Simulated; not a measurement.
**From PBE to G0W0: TiO2 (Anatase)**

Aim: the quasiparticle gap of TiO2 (Anatase), starting from PBE.

Calculated with an electronic-structure code; PBE, then G0W0 on it, plane waves, PAW.

**Experimental background.**

- Gap 3.28 eV: indirect optical gap from Tauc plot; spectroscopic ellipsometry, Tauc plot; film (polycrystalline sol-gel film on silicon, annealed at 600 °C) (“Demonstration of the Optical Isotropy of TiO2 Thin Films Prepared by the Sol–Gel Method”, 2024, pmc:11277656).

- Gap 3.2 eV: optical gap from Tauc plot; UV-visible absorption, Tauc plot; powder (multilayered microparticles from annealing Ti3C2Tx MXene in air at 550 C) (“Band Engineering versus Catalysis: Enhancing the Self-Propulsion of Light-Powered MXene-Derived Metal–TiO2 Micromotors To Degrade Polymer Chains”, 2023, pmc:10788834).

- Gap 3.18 ± 0.03 eV: direct optical gap from Kubelka-Munk plot; UV-Vis diffuse reflectance; 300 K; powder (“Effect of Ethylene Glycol: Citric Acid Molar Ratio and pH on the Morphology, Vibrational, Optical and Electronic Properties of TiO2 and CuO Powders Synthesized by Pechini Method”, 2022, pmc:9369947).

- Gap 3.17 eV: gap from valence band edge and flat band potential; valence-band XPS and Mott-Schottky plots; film (“Enhancement of Titania Photoanode Performance by Sandwiching Copper between Two Titania Layers”, 2020, pmc:7579609).

- Gap 3.98 eV: direct quasiparticle gap around Gamma; experiment quoted from earlier work; bulk crystal (anatase, value from earlier experiment) (quoted in “Giant exciton Mott density in anatase TiO2”, 2020, arxiv:2007.10051).

This is a selection; 13 further reports are not listed.

Report form: the programs' logs are mostly left out.

## (1) Starting point

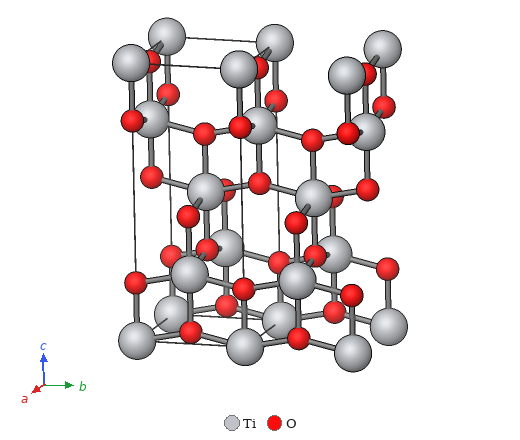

The starting structure, seen slightly off an axis (titanium light grey, oxygen red). 1×2×1 cells are drawn. This picture shows the conventional cell, with its axes. Some periodic images of atoms are drawn too.

The cell and positions come from the Crystallography Open Database and are kept as given unless a step says otherwise. The default PAW set here is soft_2. Its files were made with PBE.

## (2) The PBE band structure

Levels along a band path, at the cheap level, show where the edges lie and whether the meshes to come will hold them.

This step: DFT, PBE, plane waves, PAW.

input.yaml reads:

```yaml
crystal:
  lattice:
    - [-1.8921, 1.8921, 4.7573]
    - [1.8921, -1.8921, 4.7573]
    - [1.8921, 1.8921, -4.7573]
  atoms:
    - { symbol: Ti, position: [0.0, 0.0, 0.0] }
    - { symbol: Ti, position: [0.75, 0.25, 0.5] }
    - { symbol: O, position: [0.2081, 0.2081, 0.0] }
    - { symbol: O, position: [0.9581, 0.4581, 0.5] }
    - { symbol: O, position: [0.5419, 0.0419, 0.5] }
    - { symbol: O, position: [0.7919, 0.7919, 0.0] }
kpoints:
  mp_grid: { grid: [8, 8, 8] }
  band_path:
    path:
      - [[0.0, 0.0, 0.0], [1.55780494444e-17, 1.376033184161e-17, 0.5], [0.25, 0.25, 0.25], [3.750298782036e-17, 0.5, 3.317600510105e-17], [0.0, 0.0, 0.0], [0.5, 0.5, -0.5], [0.2895464133543, 0.7104535866457, -0.2895464133543]]
      - [[-0.2895464133543, 0.2895464133543, 0.2895464133543], [0.0, 0.0, 0.0]]
      - [[1.55780494444e-17, 1.376033184161e-17, 0.5], [-0.07909282670852, 0.07909282670852, 0.5]]
      - [[0.5, 0.5, -0.07909282670852], [0.5, 0.5, -0.5]]
    npoints: 10
hamiltonian:
  xc: pbe
scf:
  occupations: { method: fermi_dirac, width: 0.02 }
  n_extra_bands: 6
output:
  forces: true
  stress: true
  eigenvalues: true
  write_density: true
  write_potential: true
  elf: true
  volumetric_format: npy
```

Run with:

```console
> dft run input.yaml --threads 3 --pin off --max-ram 64512MiB --backend cuda --events-out ev --progress --plain --runs-dir out --devices 1 --max-vram 24GiB  # rebuilt from the run's record
```

Elapsed: 6.9 s, on 1 × NVIDIA H100 80GB HBM3 (shared by 3 runs) with 3 threads of AMD EPYC 7R13 (Zen 3), shared host; peak memory 1.1 GiB; 6.1 s of CPU time.

Numbers from this step:

```yaml
pressure: 5.169 GPa
filled_bands: 24
gap: 2.121 eV
valence_top_at: k = (0.000, 0.000, 0.450)
conduction_bottom_at: Γ
least_direct_gap: 2.463 eV
```

The gap is indirect, with the least direct gap 0.34 eV higher. The pressure of 5 GPa says that this functional would expand the cell; it is kept.

Electronic bands along the path, in eV, zero at the top of the highest nominally filled band:

```csv
point,band 21,band 22,band 23,band 24,band 25,band 26,band 27,band 28
Γ,-0.76,-0.76,-0.48,-0.48,2.12,2.86,4.00,4.00
X,-2.06,-2.06,-0.05,-0.05,3.36,3.36,3.83,3.83
P,-1.59,-1.59,-0.25,-0.25,3.58,3.58,3.62,3.62
N,-1.97,-0.96,-0.84,-0.64,3.25,3.56,3.58,3.68
Γ,-0.76,-0.76,-0.48,-0.48,2.12,2.86,4.00,4.00
M,-1.26,-1.26,-0.13,-0.13,2.48,2.48,3.78,3.78
S,-1.19,-0.94,-0.91,-0.82,3.22,3.49,3.58,3.63
jump to S0,-1.19,-0.94,-0.91,-0.82,3.22,3.49,3.58,3.63
Γ,-0.76,-0.76,-0.48,-0.48,2.12,2.86,4.00,4.00
jump to X,-2.06,-2.06,-0.05,-0.05,3.36,3.36,3.83,3.83
R,-1.91,-1.91,-0.09,-0.09,3.33,3.33,3.77,3.77
jump to G,-1.91,-1.91,-0.09,-0.09,3.33,3.33,3.77,3.77
M,-1.26,-1.26,-0.13,-0.13,2.48,2.48,3.78,3.78
```

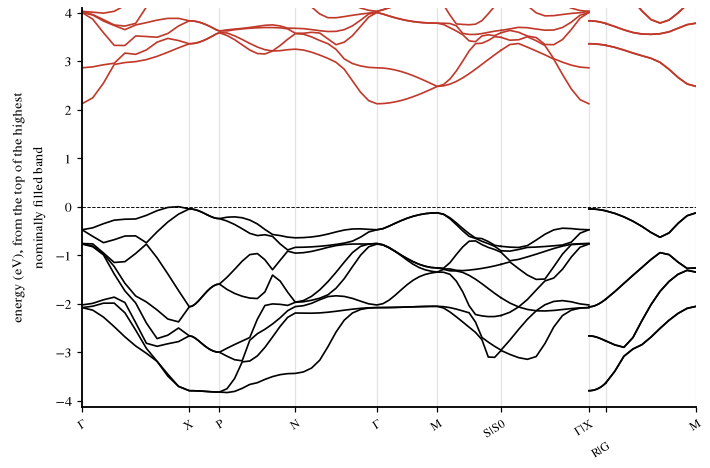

Electronic bands along the path; lines of filled and empty bands in two colours.

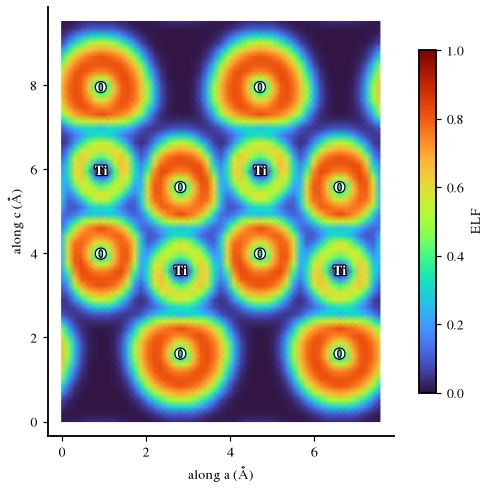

ELF in the ac plane of the conventional cell at fractional y = 0.000, with atoms of Ti and O within 0.2 Å of it. It is the smooth field of the valence electrons, not physical close to the nuclei. The map starts off the cell's origin, so that atoms lie inside it.

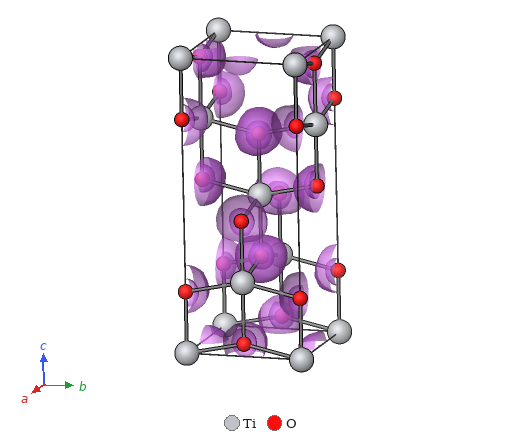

Surface of ELF = 0.75.

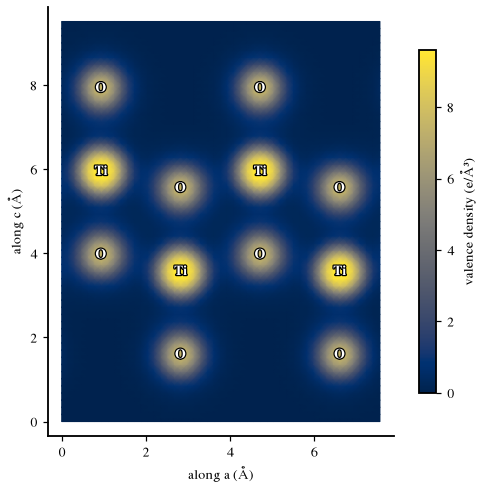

Valence density in the ac plane of the conventional cell at fractional y = 0.000, with atoms of Ti and O within 0.2 Å of it. It is the smooth field of the valence electrons, not physical close to the nuclei. The map starts off the cell's origin, so that atoms lie inside it.

## (3) G0W0 on the 6×6×6 mesh

Now the one-shot GW correction: screening in the RPA, then the self-energy of the levels asked for.

This step: G0W0 on PBE, plane waves, PAW.

input.yaml, the sections that differ from step 2:

```yaml
kpoints:
  mp_grid: { grid: [6, 6, 6] }
scf:
  occupations: { method: fixed }
gw:
  n_empty_bands: 437
  ecut_chi: 200.0
  qp_bands: [v2, c2]
  qp_kpoints: band_edges
  screening: { model: contour_deformation }
# crystal, hamiltonian: as in step 2
# output: removed
```

Wall time 66 s (1 × NVIDIA H100 80GB HBM3 (shared by 3 runs) with 3 threads); peak memory 2.6 GiB.

This step gave:

| Property | Result |
| --- | --- |
| bands summed | 461 |
| RPA ε∞ on this mesh (eigenvalues) | 5.996, 6.550, 6.550 |
| plane waves in the screening matrix | 447 |
| q-points in the mesh | 216 |
| G0W0 gap on the mesh | 3.654 eV |
| k of the valence top | 0, 0, -0.5 |
| k of the conduction bottom | 0, 0, 0 |
| starting gap on the mesh | 2.167 eV |
| Z at the valence top | 0.7049 |
| Z at the conduction bottom | 0.7286 |
| least direct G0W0 gap on the computed points | 3.991 eV |

The gap on the mesh goes from 2.17 eV to 3.65 eV, a correction of +1.49 eV. Between the two edge states, bare exchange in place of the xc potential would open the gap by 12.59 eV, and correlation takes back 11.10 eV. The start differs from the 2.12 eV found before because this mesh misses an edge.

Limits: finite bands, cutoff and mesh. v1 is the top filled band, c1 the lowest empty one. The levels before and after the correction (eV, zero at the valence-band top of each column):

```
           conduction bottom  valence top
Kohn-Sham               2.17         0.00
     G0W0               3.65         0.00
```

```
                      level  occupation  energy (eV)
Kohn-Sham           Γ v2-v1           2       -0.430
Kohn-Sham              Γ c1           0        2.167
Kohn-Sham              Γ c2           0        2.908
Kohn-Sham  (0 0 -0.5) v2-v1           2        0.000
Kohn-Sham  (0 0 -0.5) c1-c2           0        3.404
     G0W0           Γ v2-v1           2       -0.458
     G0W0              Γ c1           0        3.654
     G0W0              Γ c2           0        4.494
     G0W0  (0 0 -0.5) v2-v1           2        0.000
     G0W0  (0 0 -0.5) c1-c2           0        5.003
```

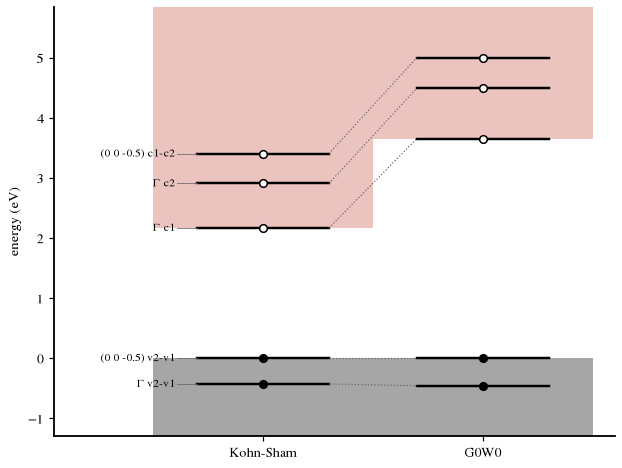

Levels before and after the correction. Shaded: valence and conduction bands. Filled marks are occupied levels, open marks empty ones.

Mean over the mesh in bins of 0.25 1/Å. Static inverse dielectric function, diagonal against length of q+G:

| length of q+G (Å⁻¹) | static inverse dielectric function, diagonal |
| --- | --- |
| 0.28 | 0.178 |
| 0.76 | 0.274 |
| 0.99 | 0.338 |
| 1.49 | 0.480 |
| 2.01 | 0.611 |
| 2.26 | 0.663 |
| 2.75 | 0.746 |
| 3.25 | 0.807 |
| 3.50 | 0.830 |
| 4.00 | 0.866 |
| 4.25 | 0.881 |
| 4.75 | 0.906 |
| 5.26 | 0.927 |
| 5.50 | 0.936 |
| 6.00 | 0.951 |
| 6.50 | 0.964 |
| 6.75 | 0.969 |
| 7.19 | 0.977 |

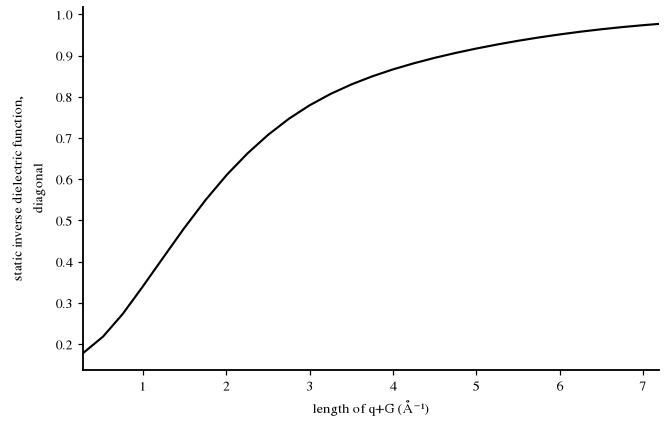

Static inverse dielectric function, diagonal against length of q+G.

The parts of the quasiparticle energy at the two band edges (eV; QP = start + Σx + Σc − Vxc):

```csv
run,edge,start,Σx,Σc,Vxc,Z,QP
G0W0,valence top,7.29,-25.81,4.43,-20.94,0.70,6.85
G0W0,conduction bottom,9.46,-13.08,-6.67,-20.79,0.73,10.50
```

The mesh misses an edge: the PBE gap is 2.17 eV on it and 2.12 eV over path and its own mesh together. Taking the shift of +1.49 eV as rigid gives 3.61 eV for the zone.

## (4) Results

| Quantity | Value |
| --- | --- |
| PBE gap | 2.12 eV, indirect |
| G0W0 gap on the mesh | 3.65 eV, from k = (0.000, 0.000, -0.500) to k = Γ |
| G0W0 gap over the zone (rigid shift) | 3.61 eV |
| GW settings | 6×6×6 mesh, 437 empty bands, screening to 200 eV |
| known limits | not at the basis limit |

What this shows: G0W0 changes the gap by +1.49 eV, from 2.17 eV to 3.65 eV on the mesh: the valence edge shifts by −0.44 eV and the conduction edge by +1.04 eV on the run's own scale. Z is 0.70 and 0.73 at the edges, as usual for well-defined quasiparticles. The GW step took 66 s, about 9.6 times the 6.9 s of the PBE step. The run is at finite bands, cutoff and mesh; with a second rung (178 bands and 100 eV gave 3.62 eV, 461 bands and 200 eV 3.65 eV), a line in one over the bands estimates the limit at 3.68 eV on this mesh. Against experiment, by G0W0@PBE: the gap of 3.61 eV lies +0.33 eV from the measured 3.28 eV (indirect, 2024); the gap of 3.61 eV lies +0.41 eV from the measured 3.2 eV (optical, 2023); the direct gap of 3.99 eV lies +0.81 eV from the measured 3.18 ± 0.03 eV (direct, 300 K, 2022); the gap of 3.61 eV lies +0.44 eV from the measured 3.17 eV (kind not stated, 2020); the direct gap of 3.99 eV lies +0.01 eV from the measured 3.98 eV (electronic, quoted 2020). An exciton line or allowed optical edge lies below the quasiparticle gap by the binding energy; a forbidden edge can push the onset above it. The step to the limit would move the fundamental gap by +0.02 eV. The calculation has static nuclei and no excitons; a measured gap holds zero-point and thermal motion, which mostly lowers it.

[Paths, hosts, dates, memory and timing lines, banners, echoed tables and standing remarks are left out of the program output.]

[Logs are printed without paths, hosts, clocks, repeated set-up lines and the standing remarks that a program may print on its own settings, such as how far it seeks lower states.]

[Runs of the session that timed out or met a known fault of the program may be left out.]

[Cells called generated may have been cut or substituted from an entry of the Crystallography Open Database or the Materials Project.]

[Hosts, paths, dates, database ids (printed as entryN), source tags and the programs' standing remarks are cut or masked in the printed files.]
